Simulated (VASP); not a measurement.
# How U changes NiSb (Breithauptite), part 2 of 3

Aim: follow the moments and the gap of NiSb (Breithauptite) as U grows. The start is a cell from a database of measured crystal structures.

VASP 6.6.1, plane waves and PAW; the level of theory is named at each step.

Still holding for the runs below: The k-mesh is coarse for a metal.

So far. Step 3 (Series over U, start order AFM, U 0): Energy at zero smearing: -20.26469 eV. Step 3 (Series over U, start order AFM, U 0): The run ends at a pressure of 3.86 GPa.

The database entry behind the starting cell differs from later determinations by our own check (c about 0.3 % short), so it need not match the best structure at ambient conditions.

**4. Series over U, start order fm, U 2**

This step: PBE, DFT+U (Ni d 2 eV), spin-polarised from a ferromagnetic start; plane waves and PAW (Sb, Ni) (VASP 6.6.1).

File INCAR:

```
SYSTEM = NiSb
PREC = Accurate
ENCUT = 350
EDIFF = 1E-06
NELM = 150
ISMEAR = 0
SIGMA = 0.05
LREAL = .FALSE.
ALGO = Normal
GGA = PE
NBANDS = 24
ISPIN = 2
MAGMOM = 0 0 1 1
LDAU = .TRUE.
LDAUTYPE = 2
LDAUL = -1 2
LDAUU = 0 2
LDAUJ = 0 0
LDAUPRINT = 1
LASPH = .TRUE.
LMAXMIX = 4
LORBIT = 11
LWAVE = .FALSE.
LCHARG = .FALSE.
AMIX = 0.2
BMIX = 1E-04
AMIX_MAG = 0.8
BMIX_MAG = 1E-04
NEDOS = 1200
```

File POSCAR:

```
NiSb
1.0
    3.9280000000      0.0000000000      0.0000000000
   -1.9640000000      3.4017477861      0.0000000000
    0.0000000000      0.0000000000      5.1200000000
Sb Ni
2 2
Direct
    0.6666666667      0.3333333333      0.7500000000
    0.3333333333      0.6666666667      0.2500000000
    0.0000000000      0.0000000000      0.5000000000
    0.0000000000      0.0000000000      0.0000000000
```

File KPOINTS:

```
Automatic mesh
0
Gamma
5 5 4
0 0 0
```

The projector-augmented-wave data sets are Sb and Ni (PBE family, release 64).

Launch:

```bash
$ mpirun -np 1 vasp_std
```

Log:

```text
[... set-up lines as in an earlier step ...]
 entering main loop
       N       E                     dE             d eps       ncg     rms          rms(c)
DAV:   1     0.143862840347E+03    0.14386E+03   -0.94671E+03  1448   0.950E+02
DAV:   2    -0.114615544634E+02   -0.15532E+03   -0.14709E+03  1552   0.234E+02
DAV:   3    -0.183189352875E+02   -0.68574E+01   -0.67551E+01  1736   0.618E+01
DAV:   4    -0.184377814196E+02   -0.11885E+00   -0.11876E+00  1648   0.808E+00
[...]
DAV:  12    -0.177998133539E+02    0.40418E-03   -0.18640E-03  1896   0.591E-01    0.118E-01
DAV:  13    -0.177999671424E+02   -0.15379E-03   -0.37682E-04  1760   0.162E-01    0.731E-02
DAV:  14    -0.177999856583E+02   -0.18516E-04   -0.29346E-05  1712   0.710E-02    0.510E-02
   1 F= -.17800003E+02 E0= -.17798301E+02  d E =-.340451E-02  mag=     0.0003
```

Elapsed: 40 s, on 1 MPI rank of AMD EPYC 7R43, shared host; peak memory 0.13 GiB.

OUTCAR, selected parts (step 4):

```text
  Total        0.6287571      0.6287571      1.2312401      0.0000000      0.0000000      0.0000000
  in kB       14.7248170     14.7248170     28.8343239      0.0000000      0.0000000      0.0000000
  external PRESSURE =      19.4279860 kB  Pullay stress =       0.0000000 kB

 POSITION                                       TOTAL-FORCE (eV/Angst)
 -----------------------------------------------------------------------------------
      1.96400      1.13392      3.84000        -0.000000     -0.000000      0.000000
     -0.00000      2.26783      1.28000         0.000000      0.000000      0.000000
      0.00000      0.00000      2.56000        -0.000000      0.000000      0.000000
      0.00000      0.00000      0.00000        -0.000000      0.000000      0.000000
 -----------------------------------------------------------------------------------
    total drift:                               -0.000000      0.000000     -0.000000

  FREE ENERGIE OF THE ION-ELECTRON SYSTEM (eV)
  ---------------------------------------------------
  free  energy   TOTEN  =       -17.8000033473 eV

  energy  without entropy=      -17.7965988351  energy(sigma->0) =      -17.79830109

 magnetization (x)
# of ion       s       p       d       tot
------------------------------------------
    1       -0.000  -0.000   0.000  -0.000
    2       -0.000  -0.000   0.000  -0.000
    3        0.000  -0.000  -0.000  -0.000
    4        0.000  -0.000  -0.000  -0.000
--------------------------------------------------
tot         -0.000  -0.000  -0.000  -0.000

[... 2 parts as in an earlier step ...]

[... 1 further part left out ...]
[key lines of the parts left out:]
E-fermi :  10.0039
```

A U on the itinerant d states of such a compound is hard to justify; it moves the bands at the Fermi level.

Energy at zero smearing: -17.79830 eV.

**5. Series over U, start order AFM, U 2**

This step: PBE, DFT+U (Ni d 2 eV), spin-polarised from an antiferromagnetic start; plane waves and PAW (Sb, Ni) (VASP 6.6.1).

Edit INCAR of step 4 so:

```diff
@@ -12,3 +12,3 @@
 ISPIN = 2
-MAGMOM = 0 0 1 1
+MAGMOM = 0 0 1 -1
 LDAU = .TRUE.
```

POSCAR is that of step 4.

KPOINTS is that of step 4.

Launch:

```bash
$ mpirun -np 1 vasp_std
```

Log:

```text
[... set-up lines as in an earlier step ...]
 entering main loop
       N       E                     dE             d eps       ncg     rms          rms(c)
DAV:   1     0.143967504892E+03    0.14397E+03   -0.94671E+03  1448   0.950E+02
DAV:   2    -0.113381775201E+02   -0.15531E+03   -0.14711E+03  1544   0.235E+02
DAV:   3    -0.182575323084E+02   -0.69194E+01   -0.68121E+01  1744   0.622E+01
DAV:   4    -0.183795373055E+02   -0.12200E+00   -0.12194E+00  1672   0.818E+00
[...]
DAV:  11    -0.178006053148E+02   -0.93758E-04   -0.32363E-03  1840   0.986E-01    0.285E-01
DAV:  12    -0.177999190649E+02    0.68625E-03   -0.14651E-03  1928   0.676E-01    0.865E-02
DAV:  13    -0.177999866215E+02   -0.67557E-04   -0.67073E-04  2216   0.266E-01    0.332E-02
   1 F= -.17800003E+02 E0= -.17798301E+02  d E =-.340426E-02  mag=    -0.0000
```

Elapsed: 42 s, on 1 MPI rank; peak memory 0.13 GiB.

From OUTCAR (step 5):

```text
  Total        0.6098644      0.6098644      1.2158654      0.0000000      0.0000000      0.0000000
  in kB       14.2823707     14.2823707     28.4742655      0.0000000      0.0000000      0.0000000
  external PRESSURE =      19.0130023 kB  Pullay stress =       0.0000000 kB

  FREE ENERGIE OF THE ION-ELECTRON SYSTEM (eV)
  ---------------------------------------------------
  free  energy   TOTEN  =       -17.8000034582 eV

  energy  without entropy=      -17.7965992010  energy(sigma->0) =      -17.79830133

[... 4 parts as in an earlier step ...]

[... 1 further part left out ...]
[key lines of the parts left out:]
E-fermi :  10.0040
```

Energy at zero smearing: -17.79830 eV.

The run ends at a pressure of 1.90 GPa.

**6. Series over U, start order fm, U 5**

This step: PBE, DFT+U (Ni d 5 eV), spin-polarised from a ferromagnetic start; plane waves and PAW (Sb, Ni) (VASP 6.6.1).

Edit INCAR of step 5 so:

```diff
@@ -12,3 +12,3 @@
 ISPIN = 2
-MAGMOM = 0 0 1 -1
+MAGMOM = 0 0 1 1
 LDAU = .TRUE.
@@ -16,3 +16,3 @@
 LDAUL = -1 2
-LDAUU = 0 2
+LDAUU = 0 5
 LDAUJ = 0 0
```

POSCAR is that of step 5.

KPOINTS is that of step 5.

Launch:

```bash
$ mpirun -np 1 vasp_std
```

Log:

```text
[... set-up lines as in an earlier step ...]
 entering main loop
       N       E                     dE             d eps       ncg     rms          rms(c)
DAV:   1     0.148044744608E+03    0.14804E+03   -0.96014E+03  1448   0.957E+02
DAV:   2    -0.678752136633E+01   -0.15483E+03   -0.14728E+03  1576   0.234E+02
DAV:   3    -0.143546401316E+02   -0.75671E+01   -0.74909E+01  1704   0.669E+01
DAV:   4    -0.144737463759E+02   -0.11911E+00   -0.11907E+00  1672   0.826E+00
[...]
DAV:  16    -0.143796567055E+02   -0.55349E-05   -0.61319E-05  2048   0.109E-01    0.796E-03
DAV:  17    -0.143796607247E+02   -0.40192E-05   -0.12326E-05  1840   0.357E-02    0.122E-02
DAV:  18    -0.143796606219E+02    0.10282E-06   -0.16125E-06   976   0.121E-02
   1 F= -.14379661E+02 E0= -.14378267E+02  d E =-.278653E-02  mag=     0.0000
```

Elapsed: 45 s, on 1 MPI rank; peak memory 0.13 GiB.

OUTCAR, selected parts (step 6):

```text
  Total       -0.9116120     -0.9116120      0.1154482      0.0000000      0.0000000      0.0000000
  in kB      -21.3489776    -21.3489776      2.7036742      0.0000000      0.0000000      0.0000000
  external PRESSURE =     -13.3314270 kB  Pullay stress =       0.0000000 kB

 POSITION                                       TOTAL-FORCE (eV/Angst)
 -----------------------------------------------------------------------------------
      1.96400      1.13392      3.84000         0.000000     -0.000000      0.000000
     -0.00000      2.26783      1.28000        -0.000000      0.000000      0.000000
      0.00000      0.00000      2.56000         0.000000     -0.000000      0.000000
      0.00000      0.00000      0.00000         0.000000     -0.000000      0.000000
 -----------------------------------------------------------------------------------
    total drift:                               -0.000000      0.000000     -0.000000

  FREE ENERGIE OF THE ION-ELECTRON SYSTEM (eV)
  ---------------------------------------------------
  free  energy   TOTEN  =       -14.3796606219 eV

  energy  without entropy=      -14.3768740966  energy(sigma->0) =      -14.37826736

 magnetization (x)
# of ion       s       p       d       tot
------------------------------------------
    1        0.000  -0.000   0.000   0.000
    2        0.000  -0.000   0.000   0.000
    3        0.000  -0.000  -0.000  -0.000
    4        0.000  -0.000  -0.000  -0.000
--------------------------------------------------
tot          0.000  -0.000  -0.000  -0.000

[... 2 parts as in an earlier step ...]

[... 1 further part left out ...]
[key lines of the parts left out:]
E-fermi :   9.7993
```

Energy at zero smearing: -14.37827 eV.

The run ends at a pressure of -1.33 GPa.

**7. Series over U, start order AFM, U 5**

This step: PBE, DFT+U (Ni d 5 eV), spin-polarised from an antiferromagnetic start; plane waves and PAW (Sb, Ni) (VASP 6.6.1).

Edit INCAR of step 6 so:

```diff
@@ -12,3 +12,3 @@
 ISPIN = 2
-MAGMOM = 0 0 1 1
+MAGMOM = 0 0 1 -1
 LDAU = .TRUE.
```

POSCAR is that of step 6.

KPOINTS is that of step 6.

Launch:

```bash
$ mpirun -np 1 vasp_std
```

Log:

```text
[... set-up lines as in an earlier step ...]
 entering main loop
       N       E                     dE             d eps       ncg     rms          rms(c)
DAV:   1     0.148135619507E+03    0.14814E+03   -0.96005E+03  1448   0.957E+02
DAV:   2    -0.665528227563E+01   -0.15479E+03   -0.14700E+03  1560   0.234E+02
DAV:   3    -0.143024327351E+02   -0.76472E+01   -0.75659E+01  1728   0.675E+01
DAV:   4    -0.144246085018E+02   -0.12218E+00   -0.12213E+00  1656   0.833E+00
[...]
DAV:  15    -0.143796578848E+02    0.95152E-06   -0.12271E-04  1904   0.180E-01    0.253E-02
DAV:  16    -0.143796598897E+02   -0.20049E-05   -0.37195E-05  1976   0.686E-02    0.101E-02
DAV:  17    -0.143796603483E+02   -0.45858E-06   -0.30898E-06  1232   0.186E-02
   1 F= -.14379660E+02 E0= -.14378268E+02  d E =-.278530E-02  mag=     0.0000
```

Run time: 44 s. Hardware: 1 MPI rank; peak memory 0.14 GiB.

From OUTCAR (step 7):

```text
  Total       -0.7934236     -0.7934236      0.2221585      0.0000000      0.0000000      0.0000000
  in kB      -18.5811321    -18.5811321      5.2027138      0.0000000      0.0000000      0.0000000
  external PRESSURE =     -10.6531835 kB  Pullay stress =       0.0000000 kB

 POSITION                                       TOTAL-FORCE (eV/Angst)
 -----------------------------------------------------------------------------------
      1.96400      1.13392      3.84000         0.000000      0.000000      0.000000
     -0.00000      2.26783      1.28000        -0.000000     -0.000000      0.000000
      0.00000      0.00000      2.56000        -0.000000      0.000000      0.000000
      0.00000      0.00000      0.00000        -0.000000      0.000000      0.000000
 -----------------------------------------------------------------------------------
    total drift:                               -0.000000      0.000000     -0.000000

  FREE ENERGIE OF THE ION-ELECTRON SYSTEM (eV)
  ---------------------------------------------------
  free  energy   TOTEN  =       -14.3796603483 eV

  energy  without entropy=      -14.3768750511  energy(sigma->0) =      -14.37826770

 magnetization (x)
# of ion       s       p       d       tot
------------------------------------------
    1        0.000   0.000   0.000   0.000
    2        0.000   0.000   0.000   0.000
    3       -0.000  -0.000   0.000   0.000
    4        0.000   0.000  -0.000  -0.000
--------------------------------------------------
tot          0.000   0.000   0.000   0.000

[... 2 parts as in an earlier step ...]

[... 1 further part left out ...]
[key lines of the parts left out:]
E-fermi :   9.7985
```

The density of states has structure finer than the step of the table below, so its rows give means over 2 eV, whole bins alone (the curve runs from -12.0 to 7.9 eV). Peaks (eV: height): total -3.4: 9.69, -3.1: 11.6, -2.7: 19.6, -2.0: 11.0; Sb s -10.9: 1.22, -10.0: 1.57, -9.5: 2.34, -9.2: 1.43; Sb p -5.9: 0.980, 1.3: 1.60, 1.7: 1.05, 2.7: 1.23; Sb d 5.8: 0.571, 6.8: 0.613, 7.0: 0.745, 7.5: 0.819; Ni s -6.0: 0.844, -5.9: 0.428, -4.8: 0.492, 6.1: 0.556.

Means over bins of 0.086 eV. Table of density of states by energy, zero at the Fermi level; means over each step; values in states/eV/cell:

```
energy (eV)  total    Sb s    Sb p     Sb d    Ni s     Ni p    Ni d
        -10   1.43   0.733  0.0203  0.00132  0.0527   0.0574  0.0615
         -8  0.131  0.0772  4.5e-4   9.5e-5  3.9e-5  0.00605  0.0103
         -6   1.08  0.0312   0.233  0.00216   0.120   0.0407   0.186
         -4   4.77  0.0379   0.536   0.0232   0.129    0.134    2.91
         -2   6.21  0.0302   0.278   0.0332  0.0609    0.147    5.03
          0   1.71  0.0827   0.269   0.0181  0.0338    0.103   0.807
          2   1.79  0.0807   0.493   0.0346  0.0442    0.110   0.480
          4   1.21  0.0331   0.233   0.0833   0.134   0.0437   0.183
          6   2.10  0.0518   0.221    0.267   0.239    0.205   0.178
```

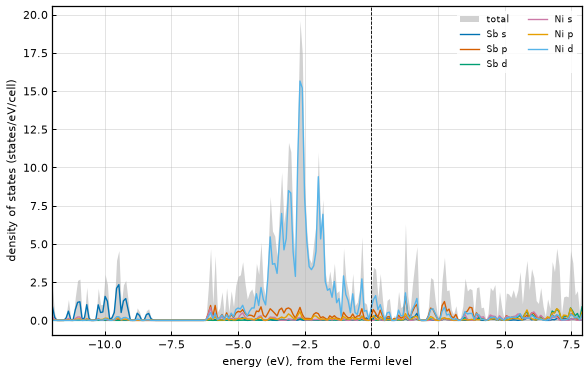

Density of states, plotted against energy.

Energy at zero smearing: -14.37827 eV.

**8. Series over U, start order fm, U 6**

This step: PBE, DFT+U (Ni d 6 eV), spin-polarised from a ferromagnetic start; plane waves and PAW (Sb, Ni) (VASP 6.6.1).

Edit INCAR of step 7 so:

```diff
@@ -12,8 +12,8 @@
 ISPIN = 2
-MAGMOM = 0 0 1 -1
+MAGMOM = 0 0 1 1
 LDAU = .TRUE.
-LDAUTYPE = 2
+LDAUTYPE = 4
 LDAUL = -1 2
-LDAUU = 0 5
-LDAUJ = 0 0
+LDAUU = 0 6
+LDAUJ = 0 0.9
 LDAUPRINT = 1
```

POSCAR is that of step 7.

KPOINTS is that of step 7.

Launch:

```bash
$ mpirun -np 1 vasp_std
```

Log:

```text
[... set-up lines as in an earlier step ...]
 entering main loop
       N       E                     dE             d eps       ncg     rms          rms(c)
DAV:   1     0.148175884041E+03    0.14818E+03   -0.96070E+03  1448   0.957E+02
DAV:   2    -0.660272270063E+01   -0.15478E+03   -0.14732E+03  1584   0.234E+02
DAV:   3    -0.142373479703E+02   -0.76346E+01   -0.75653E+01  1720   0.674E+01
DAV:   4    -0.143563548479E+02   -0.11901E+00   -0.11897E+00  1664   0.831E+00
[...]
DAV:  16    -0.142715057636E+02   -0.19156E-04   -0.43633E-05  2104   0.739E-02    0.785E-03
DAV:  17    -0.142715090258E+02   -0.32622E-05   -0.55558E-06  1216   0.276E-02    0.718E-03
DAV:  18    -0.142715093907E+02   -0.36488E-06   -0.28250E-06  1072   0.247E-02
   1 F= -.14271509E+02 E0= -.14270128E+02  d E =-.276256E-02  mag=    -0.0002
```

Elapsed: 44 s, on 1 MPI rank; peak memory 0.13 GiB.

OUTCAR, selected parts (step 8):

```text
  Total       -0.9476878     -0.9476878      0.1151438      0.0000000      0.0000000     -0.0000000
  in kB      -22.1938329    -22.1938329      2.6965439      0.0000000      0.0000000     -0.0000000
  external PRESSURE =     -13.8970406 kB  Pullay stress =       0.0000000 kB

 POSITION                                       TOTAL-FORCE (eV/Angst)
 -----------------------------------------------------------------------------------
      1.96400      1.13392      3.84000        -0.000000      0.000000      0.000000
     -0.00000      2.26783      1.28000         0.000000      0.000000      0.000000
      0.00000      0.00000      2.56000         0.000000      0.000000      0.000000
      0.00000      0.00000      0.00000         0.000000      0.000000      0.000000
 -----------------------------------------------------------------------------------
    total drift:                               -0.000000      0.000000     -0.000000

  FREE ENERGIE OF THE ION-ELECTRON SYSTEM (eV)
  ---------------------------------------------------
  free  energy   TOTEN  =       -14.2715093907 eV

  energy  without entropy=      -14.2687468293  energy(sigma->0) =      -14.27012811

 magnetization (x)
# of ion       s       p       d       tot
------------------------------------------
    1        0.000  -0.000  -0.000  -0.000
    2        0.000  -0.000  -0.000  -0.000
    3       -0.000   0.000   0.000   0.000
    4       -0.000   0.000   0.000   0.000
--------------------------------------------------
tot          0.000  -0.000   0.000   0.000

[... 2 parts as in an earlier step ...]

[... 1 further part left out ...]
[key lines of the parts left out:]
E-fermi :   9.7884
```

Energy at zero smearing: -14.27013 eV.

The run ends at a pressure of -1.39 GPa.

**9. Series over U, start order AFM, U 6**

This step: PBE, DFT+U (Ni d 6 eV), spin-polarised from an antiferromagnetic start; plane waves and PAW (Sb, Ni) (VASP 6.6.1).

Edit INCAR of step 8 so:

```diff
@@ -12,3 +12,3 @@
 ISPIN = 2
-MAGMOM = 0 0 1 1
+MAGMOM = 0 0 1 -1
 LDAU = .TRUE.
```

POSCAR is that of step 8.

KPOINTS is that of step 8.

Launch:

```bash
$ mpirun -np 1 vasp_std
```

Log:

```text
[... set-up lines as in an earlier step ...]
 entering main loop
       N       E                     dE             d eps       ncg     rms          rms(c)
DAV:   1     0.148279447754E+03    0.14828E+03   -0.96054E+03  1448   0.957E+02
DAV:   2    -0.642313421652E+01   -0.15470E+03   -0.14695E+03  1568   0.234E+02
DAV:   3    -0.141848865286E+02   -0.77618E+01   -0.76820E+01  1720   0.683E+01
DAV:   4    -0.143072793827E+02   -0.12239E+00   -0.12235E+00  1672   0.837E+00
[...]
DAV:  15    -0.142715084697E+02   -0.28505E-04   -0.58338E-05  2136   0.930E-02    0.270E-02
DAV:  16    -0.142715100878E+02   -0.16181E-05   -0.29568E-05  1880   0.752E-02    0.874E-03
DAV:  17    -0.142715097887E+02    0.29904E-06   -0.40713E-06  1240   0.202E-02
   1 F= -.14271510E+02 E0= -.14270129E+02  d E =-.276243E-02  mag=     0.0000
```

Elapsed: 44 s, on 1 MPI rank; peak memory 0.13 GiB.

Parts of OUTCAR (step 9):

```text
  Total       -0.9161438     -0.9161438      0.1441834     -0.0000000      0.0000000      0.0000000
  in kB      -21.4551074    -21.4551074      3.3766210     -0.0000000      0.0000000      0.0000000
  external PRESSURE =     -13.1778646 kB  Pullay stress =       0.0000000 kB

 POSITION                                       TOTAL-FORCE (eV/Angst)
 -----------------------------------------------------------------------------------
      1.96400      1.13392      3.84000        -0.000000     -0.000000      0.000000
     -0.00000      2.26783      1.28000        -0.000000      0.000000      0.000000
      0.00000      0.00000      2.56000         0.000000     -0.000000      0.000000
      0.00000      0.00000      0.00000         0.000000     -0.000000      0.000000
 -----------------------------------------------------------------------------------
    total drift:                               -0.000000      0.000000     -0.000000

  FREE ENERGIE OF THE ION-ELECTRON SYSTEM (eV)
  ---------------------------------------------------
  free  energy   TOTEN  =       -14.2715097887 eV

  energy  without entropy=      -14.2687473634  energy(sigma->0) =      -14.27012858

 magnetization (x)
# of ion       s       p       d       tot
------------------------------------------
    1        0.000   0.000   0.000   0.000
    2        0.000   0.000   0.000   0.000
    3       -0.000   0.000   0.000   0.000
    4        0.000  -0.000  -0.000  -0.000
--------------------------------------------------
tot          0.000   0.000   0.000   0.000

[... 2 parts as in an earlier step ...]

[... 1 further part left out ...]
[key lines of the parts left out:]
E-fermi :   9.7882
```

Energy at zero smearing: -14.27013 eV.

The run ends at a pressure of -1.32 GPa.

[end of part 2 of 3]

[Lines on the potential files, build, host, timing and source positions are cut from VASP's logs without a mark.]

[Logs are printed without paths, hosts, clocks, repeated set-up lines and the standing remarks that a program may print on its own settings, such as how far it seeks lower states.]

[Hosts, paths, dates, database ids (printed as entryN), source tags and the programs' standing remarks are cut or masked in the printed files.]

[Runs that stopped without an error message from VASP are left out.]

[In band tables of VASP the shares of atoms and orbitals are scaled to a sum of 1 inside the atoms' spheres.]
